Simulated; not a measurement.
## CH7NO2Si: geometry relaxation

- system: CH7NO2Si
- method: RKS PBE0-D4/def2-SVP

The input holds or restrains some coordinates. Figures and captions count atoms from 1; the log counts them from 0 in places.

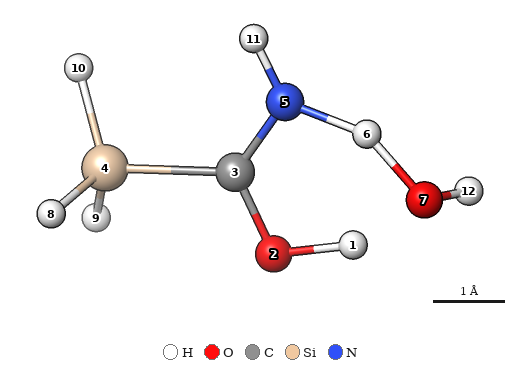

Figure 1. The input geometry (ball-and-stick view, seen at a tilt; atoms are numbered from 1 in the order of the input). Bond lengths as drawn: C–N 1.30 Å, C–O 1.28 Å, C–Si 1.91 Å, H–N 1.01 to 1.28 Å, H–O 0.96 to 1.24 Å and H–Si 1.46 to 1.47 Å.

### Input file
```yaml
crystal:
  periodic: [false, false, false]
  atoms:
    - {symbol: H, position_ang: [-0.359900, -1.097900, -1.453700]}
    - {symbol: O, position_ang: [-0.378500, -1.203900, -0.250500]}
    - {symbol: C, position_ang: [0.031000, -0.074400, 0.200100]}
    - {symbol: Si, position_ang: [0.198400, 0.001700, 2.104200]}
    - {symbol: N, position_ang: [0.298900, 0.885900, -0.632400]}
    - {symbol: H, position_ang: [0.126800, 0.427400, -1.813400]}
    - {symbol: O, position_ang: [-0.208900, -0.488500, -2.573900]}
    - {symbol: H, position_ang: [1.396000, -0.757100, 2.459000]}
    - {symbol: H, position_ang: [-1.011100, -0.582300, 2.673700]}
    - {symbol: H, position_ang: [0.349100, 1.414200, 2.473300]}
    - {symbol: H, position_ang: [0.639500, 1.761700, -0.269300]}
    - {symbol: H, position_ang: [-1.081400, -0.286800, -2.917100]}
basis:
  gaussian: {orbitals: def2-SVP}
hamiltonian: {xc: pbe0, dispersion: d4}
relax: {f_tol: 0.04, max_steps: 150, escape_saddle: false, constraints: [{distance: [4, 5]}, {distance: [0, 6]}, {distance: [0, 1]}, {distance: [5, 6]}]}
```

Run on 8 threads of Intel Xeon, 31 GiB of memory available, shared host.

Launch command:
```bash
dft run in.yaml --threads 8 --pin off --events-out ev --progress --plain --max-ram 19148MiB
```

### The program's output
```
Functional definition: PBE0
  name "PBE0"
  cite "Adamo & Barone, J. Chem. Phys. 110, 6158 (1999) doi:10.1063/1.478522"
  cite "Perdew, Burke & Ernzerhof, Phys. Rev. Lett. 77, 3865 (1996) doi:10.1103/PhysRevLett.77.3865"
  parent pbe
  parameter a = 0.25
  parameter kappa = 0.804
  parameter beta = 0.06672455060314922
  exchange = (1 - a)*pbe_x(kappa = kappa, mu = beta*pi^2/3) + a*exact_x
  correlation = pbe_c(beta = beta)
1173 factors; integrals over basis functions are off by at most 6.0e-4 eV
mean field evaluation 1: about -14587.5727 eV, gradient 5.9e1 eV
mean field evaluation 2: about -14583.2629 eV, gradient 7.6e1 eV
mean field evaluation 4: about -14593.9542 eV, gradient 2.5e0 eV
mean field evaluation 8: about -14594.0027 eV, gradient 5.5e-2 eV
mean field -14594.00274086 eV, -536.3197085561 hartree, gradient 1.9e-5 eV, S^2 0.000000; 0 other end points of the search recorded, 0 dependent functions left out
the calculation of the forces begins
reference -14594.00276795 eV, -536.3197095519 hartree; 25, 25 occupied and 84, 84 virtual orbitals, 1173 factors
relax step   1: F+E_penalty+E_count = -14594.18649394 eV  Δ(F+E_penalty+E_count) = +0.000e0 eV  max|allowed force component| = 6.794e-1 eV/Å  Δτ_max = 0.0000 Å  (26 SCF iters, accepted)
  distance N 4 - H 5 held at 1.278515 Å   reaction = +2.7197e-1 eV/Å
  distance H 0 - O 6 held at 1.284141 Å   reaction = +7.7357e-1 eV/Å
  distance H 0 - O 1 held at 1.208003 Å   reaction = +4.0723e-1 eV/Å
  distance H 5 - O 6 held at 1.236902 Å   reaction = +4.4467e-1 eV/Å
these checks for a lower state are left out or cut short: starts, cluster_reference, orbital_swaps, neighbouring_geometries, increment
1173 factors; integrals over basis functions are off by at most 6.3e-4 eV
mean field evaluation 16: about -14593.9875 eV, gradient 2.5e0 eV
mean field -14594.04074596 eV, -536.3211052180 hartree, gradient 2.4e-5 eV, S^2 0.000000; 0 other end points of the search recorded, 0 dependent functions left out
the calculation of the forces begins
reference -14594.04077313 eV, -536.3211062163 hartree; 25, 25 occupied and 84, 84 virtual orbitals, 1173 factors
relax step   2: F+E_penalty+E_count = -14594.22403027 eV  Δ(F+E_penalty+E_count) = -3.754e-2 eV  max|allowed force component| = 2.007e-1 eV/Å  Δτ_max = 0.0466 Å  (31 SCF iters, accepted)
  distance N 4 - H 5 held at 1.278515 Å   reaction = +1.3957e-1 eV/Å
  distance H 0 - O 6 held at 1.284141 Å   reaction = +7.6014e-1 eV/Å
  distance H 0 - O 1 held at 1.208003 Å   reaction = +3.7515e-1 eV/Å
  distance H 5 - O 6 held at 1.236902 Å   reaction = +3.7378e-1 eV/Å
these checks for a lower state are left out or cut short: starts, cluster_reference, orbital_swaps, neighbouring_geometries, increment
1173 factors; integrals over basis functions are off by at most 6.6e-4 eV
mean field -14594.04383656 eV, -536.3212187954 hartree, gradient 2.5e-5 eV, S^2 0.000000; 0 other end points of the search recorded, 0 dependent functions left out
the calculation of the forces begins
reference -14594.04386374 eV, -536.3212197944 hartree; 25, 25 occupied and 84, 84 virtual orbitals, 1173 factors
relax step   3: F+E_penalty+E_count = -14594.22712905 eV  Δ(F+E_penalty+E_count) = -3.099e-3 eV  max|allowed force component| = 1.884e-1 eV/Å  Δτ_max = 0.0216 Å  (31 SCF iters, accepted)
  distance N 4 - H 5 held at 1.278515 Å   reaction = +9.7383e-2 eV/Å
  distance H 0 - O 6 held at 1.284141 Å   reaction = +7.7130e-1 eV/Å
  distance H 0 - O 1 held at 1.208003 Å   reaction = +4.0323e-1 eV/Å
  distance H 5 - O 6 held at 1.236902 Å   reaction = +3.4331e-1 eV/Å
these checks for a lower state are left out or cut short: starts, cluster_reference, orbital_swaps, neighbouring_geometries, increment
1173 factors; integrals over basis functions are off by at most 6.5e-4 eV
mean field evaluation 32: about -14594.0474 eV, gradient 1.7e-1 eV
mean field -14594.04748143 eV, -536.3213527419 hartree, gradient 8.9e-6 eV, S^2 0.000000; 0 other end points of the search recorded, 0 dependent functions left out
the calculation of the forces begins
reference -14594.04750852 eV, -536.3213537373 hartree; 25, 25 occupied and 84, 84 virtual orbitals, 1173 factors
relax step   4: F+E_penalty+E_count = -14594.23102802 eV  Δ(F+E_penalty+E_count) = -3.899e-3 eV  max|allowed force component| = 2.466e-1 eV/Å  Δτ_max = 0.0921 Å  (30 SCF iters, accepted)
  distance N 4 - H 5 held at 1.278515 Å   reaction = +8.7827e-2 eV/Å
  distance H 0 - O 6 held at 1.284141 Å   reaction = +7.6809e-1 eV/Å
  distance H 0 - O 1 held at 1.208003 Å   reaction = +4.2625e-1 eV/Å
  distance H 5 - O 6 held at 1.236902 Å   reaction = +3.7029e-1 eV/Å
these checks for a lower state are left out or cut short: starts, cluster_reference, orbital_swaps, neighbouring_geometries, increment
1173 factors; integrals over basis functions are off by at most 6.3e-4 eV
mean field -14594.04929699 eV, -536.3214194624 hartree, gradient 2.6e-5 eV, S^2 0.000000; 0 other end points of the search recorded, 0 dependent functions left out
the calculation of the forces begins
reference -14594.04932406 eV, -536.3214204573 hartree; 25, 25 occupied and 84, 84 virtual orbitals, 1173 factors
relax step   5: F+E_penalty+E_count = -14594.23275002 eV  Δ(F+E_penalty+E_count) = -1.722e-3 eV  max|allowed force component| = 7.482e-2 eV/Å  Δτ_max = 0.0365 Å  (31 SCF iters, accepted)
  distance N 4 - H 5 held at 1.278515 Å   reaction = +9.2593e-2 eV/Å
  distance H 0 - O 6 held at 1.284141 Å   reaction = +7.8361e-1 eV/Å
  distance H 0 - O 1 held at 1.208003 Å   reaction = +4.1308e-1 eV/Å
  distance H 5 - O 6 held at 1.236902 Å   reaction = +3.5266e-1 eV/Å
these checks for a lower state are left out or cut short: starts, cluster_reference, orbital_swaps, neighbouring_geometries, increment
1173 factors; integrals over basis functions are off by at most 6.1e-4 eV
mean field -14594.04974650 eV, -536.3214359818 hartree, gradient 2.6e-5 eV, S^2 0.000000; 0 other end points of the search recorded, 0 dependent functions left out
the calculation of the forces begins
reference -14594.04977358 eV, -536.3214369769 hartree; 25, 25 occupied and 84, 84 virtual orbitals, 1173 factors
relax step   6: F+E_penalty+E_count = -14594.23321955 eV  Δ(F+E_penalty+E_count) = -4.695e-4 eV  max|allowed force component| = 4.906e-2 eV/Å  Δτ_max = 0.0315 Å  (31 SCF iters, accepted)
  distance N 4 - H 5 held at 1.278515 Å   reaction = +1.0704e-1 eV/Å
  distance H 0 - O 6 held at 1.284141 Å   reaction = +7.8185e-1 eV/Å
  distance H 0 - O 1 held at 1.208003 Å   reaction = +4.2714e-1 eV/Å
  distance H 5 - O 6 held at 1.236902 Å   reaction = +3.5488e-1 eV/Å
these checks for a lower state are left out or cut short: starts, cluster_reference, orbital_swaps, neighbouring_geometries, increment
1173 factors; integrals over basis functions are off by at most 6.0e-4 eV
mean field -14594.04999906 eV, -536.3214452632 hartree, gradient 2.6e-5 eV, S^2 0.000000; 0 other end points of the search recorded, 0 dependent functions left out
the calculation of the forces begins
reference -14594.05002615 eV, -536.3214462584 hartree; 25, 25 occupied and 84, 84 virtual orbitals, 1173 factors
relax step   7: F+E_penalty+E_count = -14594.23344479 eV  Δ(F+E_penalty+E_count) = -2.252e-4 eV  max|allowed force component| = 1.808e-2 eV/Å  Δτ_max = 0.0301 Å  (31 SCF iters, accepted)
  distance N 4 - H 5 held at 1.278515 Å   reaction = +9.6627e-2 eV/Å
  distance H 0 - O 6 held at 1.284141 Å   reaction = +7.8402e-1 eV/Å
  distance H 0 - O 1 held at 1.208003 Å   reaction = +4.2268e-1 eV/Å
  distance H 5 - O 6 held at 1.236902 Å   reaction = +3.4918e-1 eV/Å
1173 factors; integrals over basis functions are off by at most 6.0e-4 eV
mean field evaluation 64: about -14594.0126 eV, gradient 1.2e0 eV
```

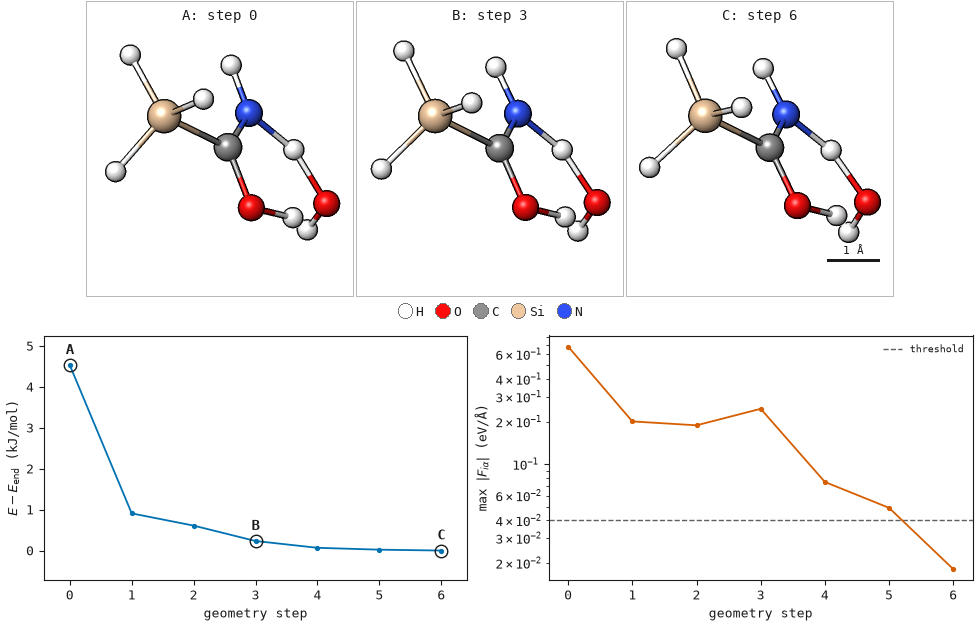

Figure 2. Frames of the restrained relaxation (ball-and-stick view, seen at a tilt) above the curves, on which the letters mark them (the first geometry is step 0 here and step 1 in the log).

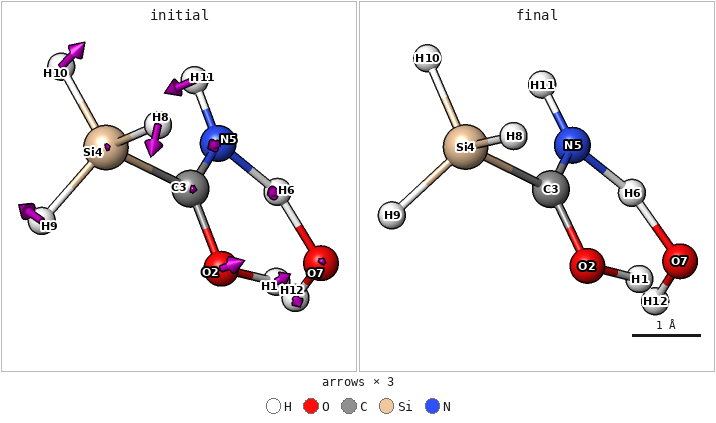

Figure 3. Before (left) and after (right) the restrained relaxation, at one scale (ball-and-stick view, seen at a tilt). The pink arrows give the displacements, magnified 3 times. The largest moves after the best rigid fit, 0.19 Å, are those of H8 and H10. Largest moves by element: H 0.19 Å, O 0.14 Å, N 0.08 Å, C 0.04 Å, Si 0.03 Å. Among the contacts that change: Si4–H8 1.461 → 1.490 Å, Si4–H10 1.468 → 1.495 Å, C3–N5 1.299 → 1.307 Å, N5–H11 1.007 → 1.014 Å. After 6 geometry steps the energy has fallen by 4.53 kJ/mol. The largest force component goes from 0.68 to 0.018 eV/Å. (Atoms are counted from 1 in the order of the input.)

```
mean field -14594.04999906 eV, -536.3214452632 hartree, gradient 2.6e-5 eV, S^2 0.000000; 1 other end points of the search recorded, 0 dependent functions left out
the calculation of the forces begins
reference -14594.05002615 eV, -536.3214462584 hartree; 25, 25 occupied and 84, 84 virtual orbitals, 1173 factors
Total energy: -14594.23347187 eV, -536.3281877644 hartree
Atom 0 at    -0.275378    -1.110709    -1.478435 Å, force     0.062713     0.342187    -0.260054 eV/Å
Atom 1 at    -0.247318    -1.256310    -0.279567 Å, force    -0.003451     0.067994    -0.420984 eV/Å
Atom 2 at     0.051031    -0.095018     0.176642 Å, force     0.004616     0.015895     0.002179 eV/Å
Atom 3 at     0.215890     0.003423     2.083503 Å, force    -0.004508    -0.011018     0.004197 eV/Å
Atom 4 at     0.225400     0.916002    -0.633243 Å, force    -0.017179    -0.051468    -0.085773 eV/Å
Atom 5 at     0.057843     0.474216    -1.821246 Å, force    -0.057407    -0.234437    -0.128457 eV/Å
Atom 6 at    -0.184937    -0.467146    -2.585984 Å, force     0.001392    -0.125724     0.888689 eV/Å
Atom 7 at     1.305979    -0.918075     2.510478 Å, force    -0.006741     0.007961    -0.000863 eV/Å
Atom 8 at    -1.080119    -0.409866     2.691943 Å, force     0.007822     0.002568    -0.003645 eV/Å
Atom 9 at     0.543356     1.407507     2.478430 Å, force     0.001016    -0.004472    -0.002721 eV/Å
Atom 10 at     0.471139     1.809216    -0.222082 Å, force    -0.000193    -0.006741     0.002874 eV/Å
Atom 11 at    -1.082987    -0.353240    -2.920438 Å, force     0.011921    -0.002746     0.004558 eV/Å
Dipole moment:    -0.172874     0.468990     0.290494 e Å
```

### Trajectory as extended XYZ (Å, eV, eV/Å), 7 frames, from step=1 to step=7
```
12
Properties=species:S:1:pos:R:3:forces:R:3 step=1 energy=-14594.18649
H    -0.3599   -1.0979   -1.4537   -0.0246   0.4006  -0.1880
O    -0.3785   -1.2039   -0.2505    0.0375  -0.2670  -0.3550
C     0.0310   -0.0744    0.2001   -0.2271  -0.3338  -0.0381
Si    0.1984    0.0017    2.1042   -0.0133   0.1416  -0.6794
N     0.2989    0.8859   -0.6324    0.1635   0.1995  -0.4702
H     0.1268    0.4274   -1.8134   -0.1870  -0.1580  -0.1103
O    -0.2089   -0.4885   -2.5739    0.4046  -0.2203   0.9577
H     1.3960   -0.7571    2.4590    0.4299  -0.2981   0.2178
H    -1.0111   -0.5823    2.6737   -0.4421  -0.2134   0.3041
H     0.3491    1.4142    2.4733    0.0665   0.4649   0.2534
H     0.6395    1.7617   -0.2693    0.0722   0.2235   0.1774
H    -1.0814   -0.2868   -2.9171   -0.2803   0.0604  -0.0694
12
Properties=species:S:1:pos:R:3:forces:R:3 step=2 energy=-14594.22403
H    -0.3628   -1.0995   -1.4647    0.0963   0.3514  -0.2368
O    -0.3657   -1.2203   -0.2627   -0.0426   0.0638  -0.3216
C     0.0192   -0.0793    0.1855    0.0820  -0.2007  -0.1105
Si    0.1976    0.0093    2.0913   -0.0330   0.0442  -0.1130
N     0.3072    0.8850   -0.6446   -0.0185   0.0983  -0.1935
H     0.1167    0.4367   -1.8266   -0.0709  -0.2316  -0.1082
O    -0.2042   -0.4881   -2.5828    0.0680  -0.1282   0.9111
H     1.3976   -0.7698    2.4806    0.1135  -0.0887   0.0221
H    -1.0177   -0.5729    2.7038   -0.1308  -0.0526   0.0720
H     0.3648    1.4260    2.5156    0.0207   0.1151   0.0145
H     0.6298    1.7674   -0.2674   -0.0179   0.0235   0.0866
H    -1.0826   -0.2946   -2.9280   -0.0668   0.0056  -0.0226
12
Properties=species:S:1:pos:R:3:forces:R:3 step=3 energy=-14594.22713
H    -0.3646   -1.0988   -1.4650    0.1052   0.3321  -0.2571
O    -0.3657   -1.2251   -0.2636    0.1034   0.0769  -0.3852
C     0.0376   -0.0896    0.1809   -0.1884   0.0146  -0.0582
Si    0.1984    0.0096    2.0881    0.0553  -0.0170   0.0428
N     0.3025    0.8885   -0.6444    0.0261  -0.0114  -0.1029
H     0.1126    0.4418   -1.8272   -0.0760  -0.2311  -0.1138
O    -0.2002   -0.4869   -2.5819   -0.0393  -0.1084   0.8852
H     1.3987   -0.7841    2.4830   -0.0292   0.0115   0.0090
H    -1.0289   -0.5639    2.7099    0.0223   0.0248  -0.0318
H     0.3766    1.4349    2.5087    0.0040  -0.0321  -0.0320
H     0.6128    1.7725   -0.2563   -0.0007  -0.0530   0.0384
H    -1.0797   -0.2989   -2.9322    0.0174  -0.0068   0.0056
12
Properties=species:S:1:pos:R:3:forces:R:3 step=4 energy=-14594.23103
H    -0.3209   -1.1073   -1.4784    0.0952   0.3349  -0.2338
O    -0.3048   -1.2516   -0.2792    0.0089   0.1231  -0.4096
C     0.0399   -0.1010    0.1756   -0.0465  -0.2466   0.0967
Si    0.2062    0.0054    2.0814    0.0243   0.0430   0.0147
N     0.2697    0.8952   -0.6331    0.0101   0.1368  -0.1490
H     0.0871    0.4618   -1.8219   -0.0614  -0.2552  -0.1494
O    -0.1953   -0.4692   -2.5857    0.0008  -0.1048   0.8903
H     1.3547   -0.8400    2.5115    0.0133  -0.0045  -0.0157
H    -1.0498   -0.4875    2.7083   -0.0342   0.0076  -0.0015
H     0.4535    1.4327    2.4580   -0.0029  -0.0368   0.0099
H     0.5454    1.7758   -0.2127   -0.0050   0.0039  -0.0471
H    -1.0856   -0.3143   -2.9237   -0.0026  -0.0013  -0.0056
12
Properties=species:S:1:pos:R:3:forces:R:3 step=5 energy=-14594.23275
H    -0.3040   -1.1081   -1.4776    0.0741   0.3451  -0.2583
O    -0.2850   -1.2509   -0.2783   -0.0050   0.0294  -0.4048
C     0.0440   -0.0985    0.1780    0.0055   0.0422  -0.0628
Si    0.2095    0.0052    2.0839    0.0076  -0.0051   0.0087
N     0.2537    0.9043   -0.6349   -0.0337  -0.1067  -0.0534
H     0.0777    0.4646   -1.8225   -0.0644  -0.2306  -0.1314
O    -0.1921   -0.4700   -2.5864    0.0153  -0.1248   0.8996
H     1.3397   -0.8678    2.5088   -0.0036  -0.0018  -0.0051
H    -1.0634   -0.4611    2.7002   -0.0049   0.0050  -0.0012
H     0.4850    1.4218    2.4728    0.0012  -0.0008   0.0034
H     0.5203    1.7895   -0.2220    0.0117   0.0494   0.0068
H    -1.0856   -0.3289   -2.9220   -0.0038  -0.0012  -0.0015
12
Properties=species:S:1:pos:R:3:forces:R:3 step=6 energy=-14594.23322
H    -0.2908   -1.1103   -1.4766    0.0698   0.3465  -0.2565
O    -0.2683   -1.2533   -0.2773    0.0105   0.0663  -0.4293
C     0.0475   -0.0956    0.1765   -0.0238  -0.0216   0.0491
Si    0.2124    0.0040    2.0835    0.0088  -0.0009  -0.0037
N     0.2391    0.9105   -0.6341   -0.0043   0.0006  -0.1221
H     0.0688    0.4702   -1.8223   -0.0659  -0.2459  -0.1208
O    -0.1874   -0.4695   -2.5846    0.0059  -0.1250   0.8805
H     1.3231   -0.8937    2.5066   -0.0019  -0.0020   0.0015
H    -1.0718   -0.4362    2.6962   -0.0028   0.0018  -0.0020
H     0.5150    1.4138    2.4777   -0.0002  -0.0019  -0.0006
H     0.4946    1.8017   -0.2242    0.0007  -0.0149   0.0035
H    -1.0824   -0.3417   -2.9215    0.0031  -0.0028   0.0004
12
Properties=species:S:1:pos:R:3:forces:R:3 step=7 energy=-14594.23344
H    -0.2754   -1.1107   -1.4784    0.0627   0.3422  -0.2601
O    -0.2473   -1.2563   -0.2796   -0.0035   0.0680  -0.4210
C     0.0510   -0.0950    0.1766    0.0046   0.0159   0.0022
Si    0.2159    0.0034    2.0835   -0.0045  -0.0110   0.0042
N     0.2254    0.9160   -0.6332   -0.0172  -0.0515  -0.0858
H     0.0578    0.4742   -1.8212   -0.0574  -0.2344  -0.1285
O    -0.1849   -0.4671   -2.5860    0.0014  -0.1257   0.8887
H     1.3060   -0.9181    2.5105   -0.0067   0.0080  -0.0009
H    -1.0801   -0.4099    2.6919    0.0078   0.0026  -0.0036
H     0.5434    1.4075    2.4784    0.0010  -0.0045  -0.0027
H     0.4711    1.8092   -0.2221   -0.0002  -0.0067   0.0029
H    -1.0830   -0.3532   -2.9204    0.0119  -0.0027   0.0046
```

### Results in brief

| quantity | value |
| --- | --- |
| outcome | converged under the restraints of the input |
| total energy | −14594.2335 eV |
| mean-field energy | −14594.0500 eV |
| dispersion energy | −0.1834 eV |
| SCF solution under orbital rotations | stable |
| largest force (length of the vector) at the end, held atoms and coordinates included | 0.898 eV/Å |
| dipole moment | 2.78 D |
| wall time | 4.6 s (CPU time 28 s) |
| peak memory | 0.26 GiB |
